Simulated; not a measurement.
# CH₄B₂O: trial inputs and their diagnosis

Aim: try 3 inputs for CH₄B₂O as typed, read how each ends, and find what has to change.

The runs use an electronic-structure code, Gaussian basis; the settings change from run to run.

1 further run of the same task is left out (it didn't finish).

### Step 1. The relaxed structure

The geometry comes from an earlier relaxation with PBE0-D4 in a triple-zeta def2 set; it is a stationary point, not always the lowest conformer.

SMILES `OB1BC1`, 8 atoms, charge 0, spin multiplicity 1.

Atoms are counted from 1 here; the program's logs count them from 0.

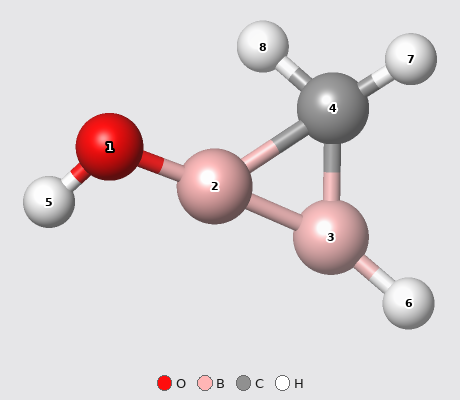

The structure; oxygen red, boron pink, carbon grey, hydrogen white; atoms are numbered from 1 in the order of the file.

### Step 2. Input 1

in.yaml

```yaml
crystal:
  periodic: [false, false, false]
  atoms:
    - {symbol: O, position_ang: [-0.880610, 0.858789, -1.404348]}
    - {symbol: B, position_ang: [-0.233734, 0.558817, -0.271293]}
    - {symbol: B, position_ang: [0.419634, 0.259660, 1.086687]}
    - {symbol: C, position_ang: [0.364817, -0.930680, 0.191873]}
    - {symbol: H, position_ang: [-1.411191, 1.656390, -1.332525]}
    - {symbol: H, position_ang: [1.171669, 0.493244, 1.969112]}
    - {symbol: H, position_ang: [1.079219, -1.750366, 0.236615]}
    - {symbol: H, position_ang: [-0.417705, -1.202954, -0.531821]}
basis:
  gaussian: {orbitals: def2-mTZVP, nuclear_model: gaussian}
magnetization: {spin_polarized: true, initial_magnetization: 2}
hamiltonian: {xc: {name: LC-wPBE}}
accuracy: high
scf: {max_iter: 3}
output: {forces: true}
```

On the command line:

```sh
dft run in.yaml --threads 2 --pin off --events-out ev --progress --plain --max-ram 4352MiB
```

Output:

```text
Error: invalid value for `basis.gaussian`: such a run doesn't read scf.max_iter; remove what it names
```

Run time: 0.05 s. Hardware: 2 threads of Arm Neoverse V2, shared host.

**Diagnosis.** Refused before any calculation. The input holds a key that doesn't belong there. It also asks for charge 0 and multiplicity 3, another species or state than the molecule above. Cure: remove the key, or spell it as the input reference has it, and set charge and spin to those of the species named.

### Step 3. Input 2

in.yaml

```yaml
crystal:
  periodic: [false, false, false]
  atoms:
    - {symbol: O, position_ang: [-0.880610, 0.858789, -1.404348]}
    - {symbol: B, position_ang: [-0.233734, 0.558817, -0.271293]}
    - {symbol: B, position_ang: [0.419634, 0.259660, 1.086687]}
    - {symbol: C, position_ang: [0.364817, -0.930680, 0.191873]}
    - {symbol: H, position_ang: [-1.411191, 1.656390, -1.332525]}
    - {symbol: H, position_ang: [1.171669, 0.493244, 1.969112]}
    - {symbol: H, position_ang: [1.079219, -1.750366, 0.236615]}
    - {symbol: H, position_ang: [-0.417705, -1.202954, -0.531821]}
basis:
  gaussian: {orbitals: ANO-RCC-VTZP, final_grid: {core_spheres: 1, valence_spheres: 1, degree: 3}}
hamiltonian: {xc: {name: r2SCAN}}
output: {forces: true}
```

Same command.

Output, cut to the lines that bear on the results:

```text
Functional definition: r2SCAN
  name "r2SCAN"
  cite "Furness, Kaplan, Ning, Perdew & Sun, J. Phys. Chem. Lett. 11, 8208 (2020) doi:10.1021/acs.jpclett.0c02405"
  cite "Furness, Kaplan, Ning, Perdew & Sun, J. Phys. Chem. Lett. 11, 9248 (2020) doi:10.1021/acs.jpclett.0c03077"
  parent r2scan
[...]
1195 factors; their error is unknown
[...]
a density is far from that of the atoms, so the factors are made again for it
1845 factors; integrals over basis functions are off by at most 3.9e-5 eV
[...]
mean field -4676.33065499 eV, -171.8519818401 hartree, gradient 1.8e-5 eV, S^2 0.000000; 0 other end points of the search recorded, 0 dependent functions left out
[...]
reference -4676.33065525 eV, -171.8519818498 hartree; 14, 14 occupied and 162, 162 virtual orbitals, 1845 factors
Total energy: -4676.33065525 eV, -171.8519818498 hartree
Relativity: scalar
Atom 0 at    -0.880610     0.858789    -1.404348 Å, force    14.663442    33.506119    69.789740 eV/Å
Atom 1 at    -0.233734     0.558817    -0.271293 Å, force    -8.109461   -20.992974    -5.728949 eV/Å
Atom 2 at     0.419634     0.259660     1.086687 Å, force    -9.549123  -183.717921  -219.400171 eV/Å
Atom 3 at     0.364817    -0.930680     0.191873 Å, force   -11.671688   174.705373   144.868456 eV/Å
Atom 4 at    -1.411191     1.656390    -1.332525 Å, force    18.530590   -24.248089    -3.304882 eV/Å
Atom 5 at     1.171669     0.493244     1.969112 Å, force   -12.476866    16.750740    11.817623 eV/Å
Atom 6 at     1.079219    -1.750366     0.236615 Å, force   -27.533396    21.027902   -16.276350 eV/Å
Atom 7 at    -0.417705    -1.202954    -0.531821 Å, force    36.146502   -17.031150    18.234533 eV/Å
Dipole moment:     0.406274     0.826376     0.695271 e Å
```

It took 41 s on 2 threads of Arm Neoverse V2, shared host; peak memory 0.5 GiB.

Diagnosis: The run converged, but a converged run isn't a right one. The integration grid is far too coarse. Its energy carries the error of the grid. To mend it, drop final_grid and take the default grid.

### Step 4. Input 3

in.yaml

```yaml
crystal:
  periodic: [false, false, false]
  atoms:
    - {symbol: O, position_ang: [-0.880610, 0.858789, -1.404348]}
    - {symbol: B, position_ang: [-0.233734, 0.558817, -0.271293]}
    - {symbol: B, position_ang: [0.419634, 0.259660, 1.086687]}
    - {symbol: C, position_ang: [0.364817, -0.930680, 0.191873]}
    - {symbol: H, position_ang: [-1.411191, 1.656390, -1.332525]}
    - {symbol: H, position_ang: [1.171669, 0.493244, 1.969112]}
    - {symbol: H, position_ang: [1.079219, -1.750366, 0.236615]}
    - {symbol: H, position_ang: [-0.417705, -1.202954, -0.531821]}
basis:
  gaussian: {orbitals: cc-pVTZ, nuclear_model: gaussian}
magnetization: {spin_polarized: true, initial_magnetization: 1}
hamiltonian: {xc: {name: BHLYP}, dispersion: d4, pseudopotentials: {relativity: none}}
output: {forces: true}
```

Same command.

Output:

```text
Error: a molecule whose nuclei and cores have a total charge of 28 cannot have a net charge of 0 together with 1 unpaired electrons
```

Run time: 0.05 s. Hardware: 2 threads of Arm Neoverse V2, shared host.

**Diagnosis.** Refused before any calculation. The number of unpaired electrons doesn't fit the electron count. Fix: make charge and initial_magnetization agree: an even electron count takes an even number of unpaired electrons.

### Step 5. Summary

```
input                level      ended                                                            cause    time
    1   LC-wPBE/def2-mTZVP    refused                  the input holds a key that doesn't belong there  0.05 s
    2  r2SCAN/ANO-RCC-VTZP  converged                           the integration grid is far too coarse    41 s
    3        BHLYP/cc-pVTZ    refused  the number of unpaired electrons doesn't fit the electron count  0.05 s
```

**Reading.** 2 refused, 1 converged. A refusal costs next to no computing time. The dangerous case is the input that converges on a wrong geometry, charge, spin, basis or grid: often only a look at the input shows it.
